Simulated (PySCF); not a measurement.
**Al: 7 runs along one coordinate**

System: Al (Fm-3m, 1 atom in the cell).
Method: Kohn-Sham DFT of a periodic cell in Gaussian orbitals, PBEsol, DZVP-MOLOPT-SR/GTH-PBE, no spin polarisation (PySCF 2.14.0).

The 7 runs differ only in the geometry, by an even scaling of the cell at fixed fractional positions. The structure derives from an entry of the Crystallography Open Database.

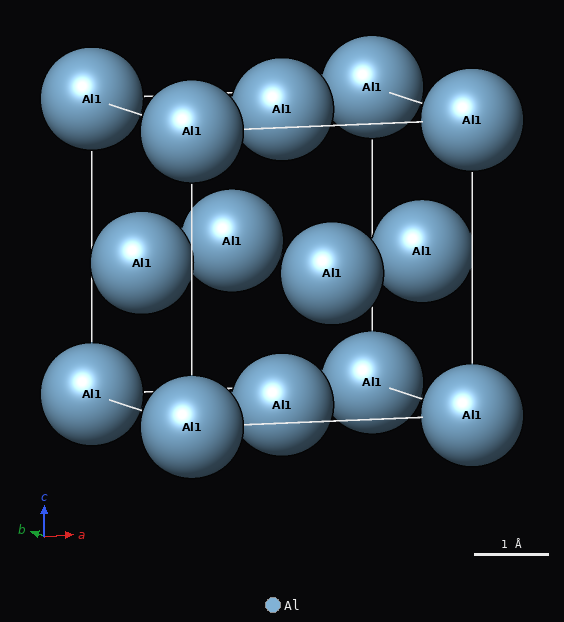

Figure 1. The structure of run 4 (spheres-only view of the cell 4 times as large as that of the calculation, set on its symmetry axes, seen at an oblique angle; atoms are numbered from 1 in the order of the input). An atom can appear more than once, as a periodic image.

**The input of run 4**
```python
import json
import numpy as np
from pyscf.pbc import gto, scf, dft, df

cell = gto.Cell()
cell.basis = 'DZVP-MOLOPT-SR-GTH-q3'
cell.pseudo = 'GTH-PBE-q3'
cell.fromfile('Al.cif')
cell.ke_cutoff = 50  # hartree
cell.exp_to_discard = 0.02
cell.precision = 1e-08
cell.space_group_symmetry = True
cell.symmorphic = False
cell.max_memory = 5880  # MB
cell.verbose = 4
cell.build()

res = {}
kpts = cell.make_kpts([10, 10, 10], space_group_symmetry=True, time_reversal_symmetry=True)
cell.space_group_symmetry = False  # the mesh holds the operations; no search on the supercells of the integral code
mf = dft.KRKS(cell, kpts, xc='pbesol')
mf = mf.multigrid_numint()
mf = mf.smearing(sigma=0.00183747, method='fermi')  # hartree
mf.conv_tol = 1e-07
mf.max_cycle = 60

mf.kernel()
res.update(converged=bool(mf.converged), e_tot=mf.e_tot, nelec=cell.nelectron, nao=cell.nao, mesh=list(map(int, cell.mesh)), a=cell.lattice_vectors().tolist(), coords=cell.atom_coords().tolist(),
           mo_energy=[np.real(x).tolist() for x in mf.mo_energy], mo_occ=[np.real(x).tolist() for x in mf.mo_occ])
res.update(e_free=mf.e_free, e_zero=mf.e_zero)
res.update(kpts=kpts.kpts_scaled_ibz.tolist(), weights=kpts.weights_ibz.tolist())
res['parts'] = {k: float(np.real(v)) for k, v in mf.scf_summary.items() if np.isscalar(v)}
json.dump(res, open('results.json', 'w'))
if not mf.converged:
    raise SystemExit('SCF not converged')

print('levels (eV)')
for i, kp in enumerate(res['kpts'][:40]):
    print('k %7.4f %7.4f %7.4f  ' % tuple(kp), ' '.join('%.3f' % (x * 27.211386) for x in res['mo_energy'][i][:7]))

mf = mf.to_khf()  # unfold to the whole mesh
kpts = mf.kpts
# Mulliken populations
dm, s = np.asarray(mf.make_rdm1()), np.asarray(mf.get_ovlp())
sites = cell.aoslice_by_atom()[:, 2:]
tot = np.einsum('kij,kji->i', dm, s).real / len(kpts)
res['mulliken'] = [cell.atom_charge(i) - tot[a0:a1].sum() for i, (a0, a1) in enumerate(sites)]
print('Mulliken charges', np.round(res['mulliken'], 5))
res['done'] = True
json.dump(res, open('results.json', 'w'))
```

**File Al.cif of run 4**
```
data_Al
_cell_length_a 2.86350669
_cell_length_b 2.86350669
_cell_length_c 2.86350669
_cell_angle_alpha 60.00000000
_cell_angle_beta 60.00000000
_cell_angle_gamma 60.00000000
_space_group_name_H-M_alt 'P1'
_space_group_name_Hall 'P 1'
_space_group_IT_number 1
loop_
_space_group_symop_operation_xyz
'x,y,z'
loop_
_atom_site_label
_atom_site_type_symbol
_atom_site_symmetry_multiplicity
_atom_site_Wyckoff_symbol
_atom_site_fract_x
_atom_site_fract_y
_atom_site_fract_z
_atom_site_occupancy
Al1 Al 1 a 0.0000000000 0.0000000000 0.0000000000 1
```

Command:
```bash
OMP_NUM_THREADS=4 python -u run.py > log
```

Lattice vectors (Å) and fractional positions of run 4:
```
   0.000000    2.024805    2.024805
   2.024805    0.000000    2.024805
   2.024805    2.024805    0.000000
Al  0.000000  0.000000  0.000000
```

Run 5 has the same physical settings and fractional positions; its lattice vectors (Å) are:
```
   0.000000    2.038215    2.038215
   2.038215    0.000000    2.038215
   2.038215    2.038215    0.000000
```

**Results, with one run withheld**

| run | volume per atom (Å³) | free energy per atom, from the lowest run given (meV) |
| --- | --- | --- |
| 1 | 15.607 | 9.09 |
| 2 | 15.939 | 2.73 |
| 3 | 16.271 | 0.00 |
| 4 | 16.603 | 0.48 |
| 5 | 16.935 | ? |
| 6 | 17.267 | 9.52 |
| 7 | 17.599 | 17.49 |

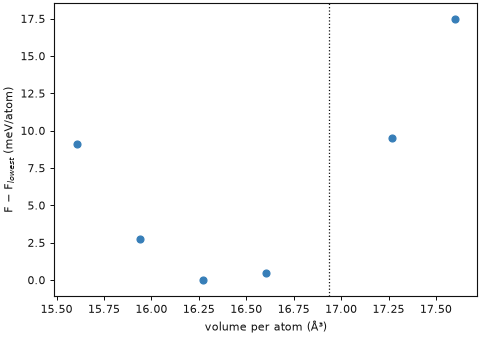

Figure 2. Free energy per atom of the runs given; the dotted line marks run 5.

Estimate the energy of run 5 from the others.

A cubic polynomial in V^(−2/3) (the Birch–Murnaghan form), fitted to the 6 runs given, misses them by at most 0.01 meV per atom. With x = V^(−2/3) − 0.15415 Å⁻², it reads F = 0.08642 − 603.23 x + 3.4518e+05 x² + 1.3607e+06 x³ (meV per atom). At run 5 it gives 3.76 meV per atom, and the run itself gives 3.76. The fit has its minimum at 16.384 Å³ per atom, where V d²F/dV² gives 72.8 GPa: the bulk modulus at this level, since symmetry fixes the shape and the positions.

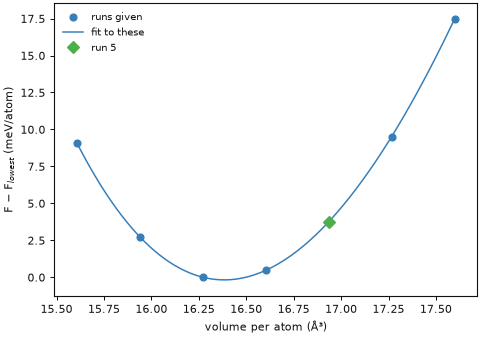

Figure 3. The fit and the withheld run.

**Output, shortened to warnings, some set-up lines, iterations and results (run 5)**
```
k-points in IBZ                         weights
[...]
cycle= 1 E= -2.06895449391688  delta_E= 0.00124  |g|= 0.0703  |ddm|= 13.1
cycle= 2 E= -2.06900533588608  delta_E= -5.08e-05  |g|= 0.00279  |ddm|= 1.09
cycle= 3 E= -2.06900536643795  delta_E= -3.06e-08  |g|= 6.7e-05  |ddm|= 0.0382
    sigma = 0.00183747  Optimized mu = 0.289309755925  entropy = 0.1492717577
nelec by numeric integration = 3.0000000000000124
    Total E(T) = -2.06900536959302  Free energy = -2.06927965196964  E0 = -2.06914251078133
Extra cycle  E= -2.06900536959302  delta_E= -3.16e-09  |g|= 2.4e-06  |ddm|= 0.00088
converged SCF energy = -2.06900536959302
levels (eV)
k  0.0000  0.0000  0.0000   -3.209 20.568 20.568 20.568 22.090 22.090 22.090
k  0.5000  0.5000  0.0000   4.871 6.127 13.252 13.332 13.332 17.976 32.882
k  0.5000  0.5000  0.5000   3.208 3.379 19.241 19.241 19.604 19.604 24.261
k  0.6000  0.6000 -0.0000   2.336 9.336 13.638 13.638 13.691 18.409 32.133
k  0.6000  0.6000  0.6000   0.969 6.101 18.775 18.775 20.558 20.558 24.391
k  0.7000  0.7000 -0.0000   -0.078 13.868 14.559 14.559 15.016 19.599 30.430
k  0.7000  0.7000  0.3000   5.180 5.418 8.968 14.808 17.425 25.843 27.767
k  0.7000  0.7000  0.4000   3.034 7.499 8.940 15.844 18.816 26.882 28.065
k  0.7000  0.7000  0.7000   -0.855 9.376 18.654 18.654 22.036 22.036 24.667
k  0.8000  0.4000  0.4000   5.524 6.786 7.804 13.950 16.149 22.475 30.381
k  0.8000  0.5000  0.3000   6.180 7.464 7.826 9.348 22.320 23.234 27.581
k  0.8000  0.5000  0.5000   3.021 8.070 10.022 14.258 16.587 22.778 28.712
k  0.8000  0.6000  0.3000   5.832 6.051 9.369 9.904 23.279 24.183 26.102
k  0.8000  0.6000  0.4000   3.703 8.159 9.535 10.742 22.662 23.351 25.490
k  0.8000  0.8000  0.0000   -1.825 16.109 16.109 17.138 18.799 21.386 27.989
k  0.8000  0.8000  0.2000   0.620 9.092 14.476 15.187 17.801 23.654 26.505
k  0.8000  0.8000  0.3000   2.601 6.009 12.972 15.432 18.189 25.353 26.002
k  0.8000  0.8000  0.4000   3.372 5.075 12.030 16.162 19.133 24.528 27.317
k  0.8000  0.8000  0.5000   1.229 7.966 11.653 17.398 20.600 24.166 27.321
k  0.8000  0.8000  0.6000   -0.420 10.850 12.264 19.127 22.349 23.965 24.714
k  0.8000  0.8000  0.8000   -2.164 13.126 19.004 19.004 23.462 23.462 24.712
k  0.9000  0.5000  0.4000   5.197 6.469 10.155 11.543 17.434 19.996 31.428
k  0.9000  0.5000  0.5000   3.921 7.576 10.583 13.563 15.236 19.472 31.710
k  0.9000  0.6000  0.3000   5.389 6.509 7.905 12.341 20.021 25.667 27.839
k  0.9000  0.6000  0.4000   4.594 7.877 8.339 11.632 19.035 22.674 28.783
k  0.9000  0.6000  0.5000   2.678 9.641 10.498 11.880 17.820 20.354 29.663
k  0.9000  0.6000  0.6000   1.223 11.230 11.671 14.176 16.083 20.215 29.789
k  0.9000  0.7000  0.2000   1.314 9.163 10.610 15.071 22.689 23.588 24.652
k  0.9000  0.7000  0.3000   3.287 6.622 10.303 13.603 21.365 24.283 27.100
k  0.9000  0.7000  0.4000   4.040 5.750 11.001 12.683 20.362 24.781 26.651
k  0.9000  0.7000  0.5000   1.914 8.624 12.133 12.442 19.768 23.230 26.384
[...]
```

Cost: 7 timed runs behind this needed 13 to 16 s of wall time each (median 14 s), on 4 threads of Intel Xeon 6975P-C (Granite Rapids). The hosts were shared, so the times are rough.
